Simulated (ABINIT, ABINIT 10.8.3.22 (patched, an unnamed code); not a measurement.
**Li2HN (R3m): one start, several treatments of the self-energy**

Wanted: the gap of Li2HN (R3m) under several approximations, with cost.

Calculated with ABINIT 10.8.3.22 (patched build); PBEsol and many-body steps on it, plane waves.

## (1) Starting point

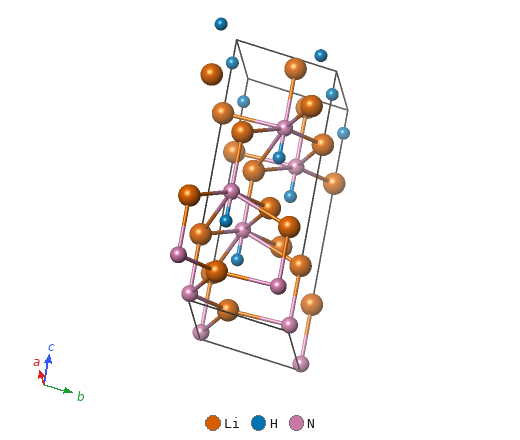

Start, viewed from a free direction; lithium orange, hydrogen blue, nitrogen pink. 2×1×1 cells are drawn. This picture shows the conventional cell, with its axes. Bonds to atoms that aren't drawn are left out. Some periodic images of atoms are drawn too.

The cell and positions are those that the Materials Project relaxed with its own functionals (PBE, PBE+U or r2SCAN), kept fixed.

## (2) Empty states on the mesh, 4×4×4 mesh, 91 bands

This step: ABINIT 10.8.3.22 (patched build); DFT, PBEsol, plane waves, norm-conserving pseudopotentials.

The sums over transitions need many empty states on a uniform mesh; this step solves for them.

File run.abi:

```
acell 3*1.0 Angstrom
rprim 
  1.801550854310 1.040125870694 3.032341226900
  -1.801550854310 1.040125870694 3.032341226900
  0.000000000000 -2.080251741389 3.032341226900
ntypat 3
znucl 3 1 7
natom 4
typat 1 1 2 3
xred 
  0.282210000000 0.282210000000 0.282210000000
  0.747246000000 0.747246000000 0.747246000000
  0.088517000000 0.088517000000 0.088517000000
  0.975026000000 0.975026000000 0.975026000000
pp_dirpath "pseudos"
pseudos "Li.upf, H.upf, N.upf"
ecut 36
ngkpt 4 4 4
nshiftk 1
shiftk 0 0 0
kptopt 1
chksymbreak 0
iscf -2
irdden 1
istwfk *1
nband 91
nbdbuf 8
tolwfr 1e-09
nstep 60
prtvol 0
indata_prefix "in"
outdata_prefix "out"
tmpdata_prefix "tmp"
```

On the command line:

```console
$ abinit run.abi > log
```

Numbers of over 12 decimals in the logs are rounded to 6 here.

The program printed:

```text
.Version 10.8.3.22 of ABINIT. v10.8.2 released Aug 2026.

 Symmetries : space group R3 m (#160); Bravais hR (rhombohedral)
[... echo of the input left out ...]
== DATASET  1 ==================================================================
-   mpi_nproc: 1, omp_nthreads: -1 (-1 if OMP is not activated)

--- !DatasetInfo
iteration_state: {dtset: 1, }
dimensions: {natom: 4, nkpt: 13, mband: 91, nsppol: 1, nspinor: 1, nspden: 1, mpw: 2393, }
cutoff_energies: {ecut:  36.0, pawecutdg:  -1.0, }
[...]
3.38784    3.46328    3.47474    3.47474    3.55878    3.55878    3.56822    3.60286
   3.60286    3.61822    3.61822    3.66678    3.68075    3.68075    3.72990    3.72993
   3.73372    3.75151    3.77851
 prteigrs : prtvol=0 or 1, do not print more k-points.

== END DATASET(S) ==============================================================
================================================================================

 -outvars: echo values of variables after computation  --------
            nband          91
             nkpt          13
          spgroup         160
 [... the other variables as echoed above ...]

 Calculation completed.
```

It took 52 s on 1 MPI rank of Intel Xeon Platinum 8559C (Emerald Rapids), shared host; peak memory 0.1 GiB.

Numbers from this step:

| Quantity | Value |
| --- | --- |
| gap | 2.408 eV |
| k of the valence top | 0, 0, 0 |
| k of the conduction bottom | 0, 0, 0 |
| least direct gap | 2.408 eV |
| k points computed | 13 |
| lowest point of the top converged band, above the valence top | 89.4855 eV |

On this mesh the gap is 2.408 eV.

The density comes from a self-consistent run that is not shown.

## (3) Screening, 4×4×4 mesh, 37 bands, screening to 114.3 eV

The RPA dielectric matrix is built and inverted for each q.

This step: RPA screening on PBEsol, plane waves, norm-conserving pseudopotentials.

Edit run.abi of step 2 so:

```diff
@@ -22,10 +22,11 @@
 chksymbreak 0
-iscf -2
-irdden 1
 istwfk *1
-nband 91
-nbdbuf 8
-tolwfr 1e-09
-nstep 60
-prtvol 0
+occopt 1
+irdwfk 1
+optdriver 3
+nband 37
+ecuteps 4.2
+inclvkb 2
+awtr 1
+symchi 1
 indata_prefix "in"
```

On the command line:

```console
$ abinit run.abi > log
```

The program printed:

```text
.Version 10.8.3.22 of ABINIT. v10.8.2 released Aug 2026.

 Symmetries : space group R3 m (#160); Bravais hR (rhombohedral)
[... echo of the input left out ...]
== DATASET  1 ==================================================================
-   mpi_nproc: 1, omp_nthreads: -1 (-1 if OMP is not activated)

--- !DatasetInfo
iteration_state: {dtset: 1, }
dimensions: {natom: 4, nkpt: 13, mband: 37, nsppol: 1, nspinor: 1, nspden: 1, mpw: 2393, }
cutoff_energies: {ecut:  36.0, pawecutdg:  -1.0, }
electrons: {nelect:   1.20000000E+01, charge:   0.00000000E+00, occopt:   1.00000000E+00, tsmear:   1.00000000E-02, }

 SCREENING: Calculation of the susceptibility and dielectric matrices

 Based on a program developped by R.W. Godby, V. Olevano, G. Onida, and L. Reining.
 Incorporated in ABINIT by V. Olevano, G.-M. Rignanese, and M. Torrent.
.Using double precision arithmetic ; gwpc =  8

[... cell and pseudopotentials left out ...]
--------------------------------------------------------------------------------

 ==== K-mesh for the wavefunctions ====
 Number of points in the irreducible wedge :    13
[... list of points left out ...]
 Together with  6 symmetry operations and time-reversal symmetry
 yields    64 points in the full Brillouin Zone.

 ==== Q-mesh for the screening function ====
 Number of points in the irreducible wedge :    13
[... list of points left out ...]
 Together with  6 symmetry operations and time-reversal symmetry
 yields    64 points in the full Brillouin Zone.

 setmesh: FFT mesh size selected  =    25x   25x   25
          total number of points  =        15625

 vcoul_init : cutoff-mode = AUXILIARY_FUNCTION
 q-points for optical limit:   1
     1)      0.000010    0.000020    0.000030

- screening: taking advantage of time-reversal symmetry
- Maximum band index for partially occupied states nbvw = 6
- Remaining bands to be divided among processors   nbcw = 31
- Number of bands treated by each node ~31

 Number of electrons calculated from density =   12.0000; Expected =   12.0000
 average of density, n =  0.052158
 r_s =    1.6603
 omega_plasma =   22.0301 [eV]

 calculating chi0 at frequencies [eV] :
  1    0.000000E+00    0.000000E+00
  2    0.000000E+00    2.203013E+01

--------------------------------------------------------------------------------
  q-point number  1        q = ( 0.000000, 0.000000, 0.000000) [r.l.u.]
--------------------------------------------------------------------------------
[... chi0 elements left out ...]
 For q-point:  0.000010 0.000020 0.000030
  dielectric constant =   3.6342
  dielectric constant without local fields =   4.1518

  Average fulfillment of the sum rule on Im[epsilon] for q-point    1 :     50.84  [%]
[... wings left out ...]
  q-point number  2        q = ( 0.250000, 0.000000, 0.000000) [r.l.u.]
--------------------------------------------------------------------------------
[... chi0 elements left out ...]
  Average fulfillment of the sum rule on Im[epsilon] for q-point    2 :     68.56  [%]

 [... 11 further q-points ...]
```

It took 16 s on 1 MPI rank; peak memory 0.2 GiB.

Numbers from this step:

```
ε∞ with local fields, on this mesh, along the program's q direction : 3.634
the same without local fields                                       : 4.152
plasma frequency                                                    : 22.03 eV
plane waves in the screening matrix                                 : 101
```

Local fields lower ε∞ by 12 %. On a Γ-centred mesh this coarse the value itself is usually too large, while a short band sum pulls it down.

## (4) G0W0, Godby-Needs plasmon pole

The self-energy is evaluated for the states that the input lists, and the levels follow from it, in one-shot runs by the linearised quasiparticle equation.

This step: G0W0 on PBEsol, plane waves, norm-conserving pseudopotentials.

Edit run.abi of step 3 so:

```diff
@@ -25,8 +25,15 @@
 irdwfk 1
-optdriver 3
+optdriver 4
 nband 37
+gwcalctyp 0
+ecutsigx 36
+symsigma 1
+nkptgw 1
+kptgw 
+  0.0000000000 0.0000000000 0.0000000000
+bdgw 
+  5 8
 ecuteps 4.2
-inclvkb 2
-awtr 1
-symchi 1
+irdscr 1
+ppmodel 1
 indata_prefix "in"
```

On the command line:

```console
$ abinit run.abi > log
```

The program printed:

```text
.Version 10.8.3.22 of ABINIT. v10.8.2 released Aug 2026.

 Symmetries : space group R3 m (#160); Bravais hR (rhombohedral)
[... echo of the input left out ...]
== DATASET  1 ==================================================================
-   mpi_nproc: 1, omp_nthreads: -1 (-1 if OMP is not activated)

--- !DatasetInfo
iteration_state: {dtset: 1, }
dimensions: {natom: 4, nkpt: 13, mband: 37, nsppol: 1, nspinor: 1, nspden: 1, mpw: 2393, }
cutoff_energies: {ecut:  36.0, pawecutdg:  -1.0, }
electrons: {nelect:   1.20000000E+01, charge:   0.00000000E+00, occopt:   1.00000000E+00, tsmear:   1.00000000E-02, }

 SIGMA: Calculation of the GW corrections

 Based on a program developped by R.W. Godby, V. Olevano, G. Onida, and L. Reining.
 Incorporated in ABINIT by V. Olevano, G.-M. Rignanese, and M. Torrent.
.Using double precision arithmetic ; gwpc =  8

[... cell and pseudopotentials left out ...]
--------------------------------------------------------------------------------

 ==== K-mesh for the wavefunctions ====
 Number of points in the irreducible wedge :    13
[... list of points left out ...]
 Together with  6 symmetry operations and time-reversal symmetry
 yields    64 points in the full Brillouin Zone.

 ==== Q-mesh for screening function ====
 Number of points in the irreducible wedge :    13
[... list of points left out ...]
 Together with  6 symmetry operations and time-reversal symmetry
 yields    64 points in the full Brillouin Zone.

 vcoul_init : cutoff-mode = AUXILIARY_FUNCTION
 q-points for optical limit:   1
     1)      0.000010    0.000020    0.000030
 setmesh: FFT mesh size selected  =    40x   40x   40
          total number of points  =        64000

 Number of electrons calculated from density =   12.0000; Expected =   12.0000
 average of density, n =  0.052158
 r_s =    1.6603
 omega_plasma =   22.0301 [eV]

 === KS Band Gaps ===
  >>>> For spin  1
   Minimum direct gap =   2.4084 [eV], located at k-point      :   0.0000  0.0000  0.0000
   Fundamental gap    =   2.4084 [eV], Top of valence bands at :   0.0000  0.0000  0.0000
                                       Bottom of conduction at :   0.0000  0.0000  0.0000
 SIGMA fundamental parameters:
 PLASMON POLE MODEL  1
 number of plane-waves for SigmaX                 2373
 number of plane-waves for SigmaC and W            101
 number of plane-waves for wavefunctions          2373
 number of bands                                    37
 number of independent spin polarizations            1
 number of spinorial components                      1
 number of k-points in IBZ                          13
 number of q-points in IBZ                          13
 number of symmetry operations                       6
 number of k-points in BZ                           64
 number of q-points in BZ                           64
 number of frequencies for dSigma/dE                 9
 frequency step for dSigma/dE [eV]                0.25
 number of omega for Sigma on real axis              0
 max omega for Sigma on real axis  [eV]           0.00
 zcut for avoiding poles [eV]                     0.10

 EPSILON^-1 parameters (SCR file):
 dimension of the eps^-1 matrix on file            101
 dimension of the eps^-1 matrix used               101
 number of plane-waves for wavefunctions          2373
 number of bands                                    37
 number of q-points in IBZ                          13
 number of frequencies                               2
 number of real frequencies                          1
 number of imag frequencies                          1

 matrix elements of self-energy operator (all in [eV])

 Perturbative Calculation

--- !SelfEnergy_ee
iteration_state: {dtset: 1, }
kpoint     : [   0.000,    0.000,    0.000, ]
spin       : 1
KS_gap     :    2.408
QP_gap     :    3.936
Delta_QP_KS:    1.528
data: !SigmaeeData |
     Band     E0 <VxcDFT>   SigX SigC(E0)      Z dSigC/dE  Sig(E)    E-E0       E
        5   1.344 -15.942 -19.982   3.322   0.772  -0.296 -16.495  -0.554   0.791
        6   1.344 -15.942 -19.982   3.322   0.772  -0.296 -16.495  -0.554   0.791
        7   3.753 -10.253  -5.816  -3.247   0.819  -0.221  -9.279   0.974   4.727
        8   8.129  -9.332  -4.079  -3.695   0.824  -0.213  -8.048   1.284   9.412

== END DATASET(S) ==============================================================
================================================================================

 -outvars: echo values of variables after computation  --------
           etotal      0.0000000000E+00
            nband          37
             nkpt          13
          spgroup         160
 [... the other variables as echoed above ...]

 Calculation completed.
```

The job ended after 2.7 s (1 MPI rank; peak memory 0.2 GiB).

This step gave:

* G0W0 gap on the points computed: 3.936 eV
* starting gap on the mesh: 2.408 eV
* k of the valence top: 0, 0, 0
* k of the conduction bottom: 0, 0, 0
* Z at the valence top: 0.772
* Z at the conduction bottom: 0.819
* least direct G0W0 gap on the computed points: 3.936 eV

The gap on the mesh goes from 2.41 eV to 3.94 eV, a correction of +1.53 eV.

## (5) G0W0, von der Linden-Horsch plasmon pole

Edit run.abi of step 4 so:

```diff
@@ -37,3 +37,3 @@
 irdscr 1
-ppmodel 1
+ppmodel 3
 indata_prefix "in"
```

On the command line:

```console
$ abinit run.abi > log
```

The program printed:

```text
.Version 10.8.3.22 of ABINIT. v10.8.2 released Aug 2026.

 Symmetries : space group R3 m (#160); Bravais hR (rhombohedral)
[... echo of the input left out ...]
== DATASET  1 ==================================================================
-   mpi_nproc: 1, omp_nthreads: -1 (-1 if OMP is not activated)

--- !DatasetInfo
iteration_state: {dtset: 1, }
dimensions: {natom: 4, nkpt: 13, mband: 37, nsppol: 1, nspinor: 1, nspden: 1, mpw: 2393, }
cutoff_energies: {ecut:  36.0, pawecutdg:  -1.0, }
electrons: {nelect:   1.20000000E+01, charge:   0.00000000E+00, occopt:   1.00000000E+00, tsmear:   1.00000000E-02, }

 SIGMA: Calculation of the GW corrections

 Based on a program developped by R.W. Godby, V. Olevano, G. Onida, and L. Reining.
 Incorporated in ABINIT by V. Olevano, G.-M. Rignanese, and M. Torrent.
.Using double precision arithmetic ; gwpc =  8

[... cell and pseudopotentials left out ...]
--------------------------------------------------------------------------------

 ==== K-mesh for the wavefunctions ====
 Number of points in the irreducible wedge :    13
[... list of points left out ...]
 Together with  6 symmetry operations and time-reversal symmetry
 yields    64 points in the full Brillouin Zone.

 ==== Q-mesh for screening function ====
 Number of points in the irreducible wedge :    13
[... list of points left out ...]
 Together with  6 symmetry operations and time-reversal symmetry
 yields    64 points in the full Brillouin Zone.

 vcoul_init : cutoff-mode = AUXILIARY_FUNCTION
 q-points for optical limit:   1
     1)      0.000010    0.000020    0.000030
 setmesh: FFT mesh size selected  =    40x   40x   40
          total number of points  =        64000

 Number of electrons calculated from density =   12.0000; Expected =   12.0000
[...]
number of k-points in IBZ                          13
 number of q-points in IBZ                          13
 number of symmetry operations                       6
 number of k-points in BZ                           64
 number of q-points in BZ                           64
 number of frequencies for dSigma/dE                 9
 frequency step for dSigma/dE [eV]                0.25
 number of omega for Sigma on real axis              0
 max omega for Sigma on real axis  [eV]           0.00
 zcut for avoiding poles [eV]                     0.10

 EPSILON^-1 parameters (SCR file):
 dimension of the eps^-1 matrix on file            101
 dimension of the eps^-1 matrix used               101
 number of plane-waves for wavefunctions          2373
 number of bands                                    37
 number of q-points in IBZ                          13
 number of frequencies                               2
 number of real frequencies                          1
 number of imag frequencies                          1

 matrix elements of self-energy operator (all in [eV])

 Perturbative Calculation

--- !SelfEnergy_ee
iteration_state: {dtset: 1, }
kpoint     : [   0.000,    0.000,    0.000, ]
spin       : 1
KS_gap     :    2.408
QP_gap     :    4.018
Delta_QP_KS:    1.610
data: !SigmaeeData |
     Band     E0 <VxcDFT>   SigX SigC(E0)      Z dSigC/dE  Sig(E)    E-E0       E
        5   1.344 -15.942 -19.982   3.108   0.848  -0.179 -16.733  -0.791   0.553
        6   1.344 -15.942 -19.982   3.108   0.848  -0.179 -16.733  -0.791   0.553
        7   3.753 -10.253  -5.816  -3.508   0.882  -0.134  -9.434   0.819   4.571
        8   8.129  -9.332  -4.079  -3.945   0.889  -0.125  -8.170   1.162   9.290

== END DATASET(S) ==============================================================
================================================================================

 -outvars: echo values of variables after computation  --------
           etotal      0.0000000000E+00
            nband          37
             nkpt          13
          spgroup         160
 [... the other variables as echoed above ...]

 Calculation completed.
```

Run time: 2.3 s. Hardware: 1 MPI rank; peak memory 0.2 GiB.

This step gave:

* G0W0 gap on the points computed: 4.018 eV
* starting gap on the mesh: 2.408 eV
* k of the valence top: 0, 0, 0
* k of the conduction bottom: 0, 0, 0
* Z at the valence top: 0.848
* Z at the conduction bottom: 0.882
* least direct G0W0 gap on the computed points: 4.018 eV

Against G0W0 in ABINIT (4×4×4 mesh, 37 bands, screening to 114.3 eV, Godby-Needs plasmon pole), the gap moves by +0.082 eV.

## (6) G0W0, Hybertsen-Louie plasmon pole

Edit run.abi of step 5 so:

```diff
@@ -37,3 +37,3 @@
 irdscr 1
-ppmodel 3
+ppmodel 2
 indata_prefix "in"
```

On the command line:

```console
$ abinit run.abi > log
```

The program printed:

```text
.Version 10.8.3.22 of ABINIT. v10.8.2 released Aug 2026.

 Symmetries : space group R3 m (#160); Bravais hR (rhombohedral)
[... echo of the input left out ...]
== DATASET  1 ==================================================================
-   mpi_nproc: 1, omp_nthreads: -1 (-1 if OMP is not activated)

--- !DatasetInfo
iteration_state: {dtset: 1, }
dimensions: {natom: 4, nkpt: 13, mband: 37, nsppol: 1, nspinor: 1, nspden: 1, mpw: 2393, }
cutoff_energies: {ecut:  36.0, pawecutdg:  -1.0, }
[...]
6   1.344 -15.942 -19.982   2.938   0.847  -0.181 -16.875  -0.933   0.411
        7   3.753 -10.253  -5.816  -3.494   0.869  -0.151  -9.434   0.819   4.571
        8   8.129  -9.332  -4.079  -3.979   0.870  -0.149  -8.224   1.108   9.236

== END DATASET(S) ==============================================================
================================================================================

 -outvars: echo values of variables after computation  --------
           etotal      0.0000000000E+00
            nband          37
             nkpt          13
          spgroup         160
 [... the other variables as echoed above ...]

 Calculation completed.
```

Wall time 3.1 s (1 MPI rank); peak memory 0.2 GiB.

This step gave:

```yaml
g0w0_gap_on_the_points_computed: 4.16 eV
starting_gap_on_the_mesh: 2.408 eV
k_of_the_valence_top: 0, 0, 0
k_of_the_conduction_bottom: 0, 0, 0
least_direct_g0w0_gap_on_the_computed_points: 4.16 eV
```

Against G0W0 in ABINIT (4×4×4 mesh, 37 bands, screening to 114.3 eV, Godby-Needs plasmon pole), the gap moves by +0.224 eV.

## (7) One-shot COHSEX

This step: one-shot COHSEX on PBEsol, plane waves, norm-conserving pseudopotentials.

Edit run.abi of step 6 so:

```diff
@@ -27,3 +27,3 @@
 nband 37
-gwcalctyp 0
+gwcalctyp 7
 ecutsigx 36
@@ -37,3 +37,2 @@
 irdscr 1
-ppmodel 2
 indata_prefix "in"
```

On the command line:

```console
$ abinit run.abi > log
```

The program printed:

```text
.Version 10.8.3.22 of ABINIT. v10.8.2 released Aug 2026.

 Symmetries : space group R3 m (#160); Bravais hR (rhombohedral)
[... echo of the input left out ...]
== DATASET  1 ==================================================================
-   mpi_nproc: 1, omp_nthreads: -1 (-1 if OMP is not activated)

--- !DatasetInfo
iteration_state: {dtset: 1, }
dimensions: {natom: 4, nkpt: 13, mband: 37, nsppol: 1, nspinor: 1, nspden: 1, mpw: 2393, }
cutoff_energies: {ecut:  36.0, pawecutdg:  -1.0, }
[...]
6   1.344 -15.942 -19.982   0.975   1.000   0.000 -19.007  -3.065  -1.720
        7   3.753 -10.253  -5.816  -4.445   1.000   0.000 -10.261  -0.008   3.744
        8   8.129  -9.332  -4.079  -4.986   1.000   0.000  -9.066   0.266   8.394

== END DATASET(S) ==============================================================
================================================================================

 -outvars: echo values of variables after computation  --------
           etotal      0.0000000000E+00
            nband          37
             nkpt          13
          spgroup         160
 [... the other variables as echoed above ...]

 Calculation completed.
```

It took 1.8 s on 1 MPI rank; peak memory 0.17 GiB.

Numbers from this step:

| Quantity | Value |
| --- | --- |
| quasiparticle gap on the points computed | 5.464 eV |
| starting gap on the mesh | 2.408 eV |
| k of the valence top | 0, 0, 0 |
| k of the conduction bottom | 0, 0, 0 |
| least direct quasiparticle gap on the computed points | 5.464 eV |

Against G0W0 in ABINIT (4×4×4 mesh, 37 bands, screening to 114.3 eV, Godby-Needs plasmon pole), the gap moves by +1.528 eV.

[end of part 1 of 2]

[Paths, hosts, dates, memory and timing lines, banners, echoed tables and standing remarks are left out of the program output.]

[Logs are printed without paths, hosts, clocks, repeated set-up lines and the standing remarks that a program may print on its own settings, such as how far it seeks lower states.]

[Runs of the session that timed out or met a known fault of the program may be left out.]

[Hosts, paths, dates, database ids (printed as entryN), source tags and the programs' standing remarks are cut or masked in the printed files.]

[G0W0 gaps are taken among the corrected bands and points alone; a level outside them can change the order at an edge.]

[Where the unnamed code stands beside ABINIT at settings called matched, ABINIT's density can come from a denser mesh and the files from another edition; pairs whose starting gaps differed by over 0.03 eV were left out, so agreement reads better than it is.]
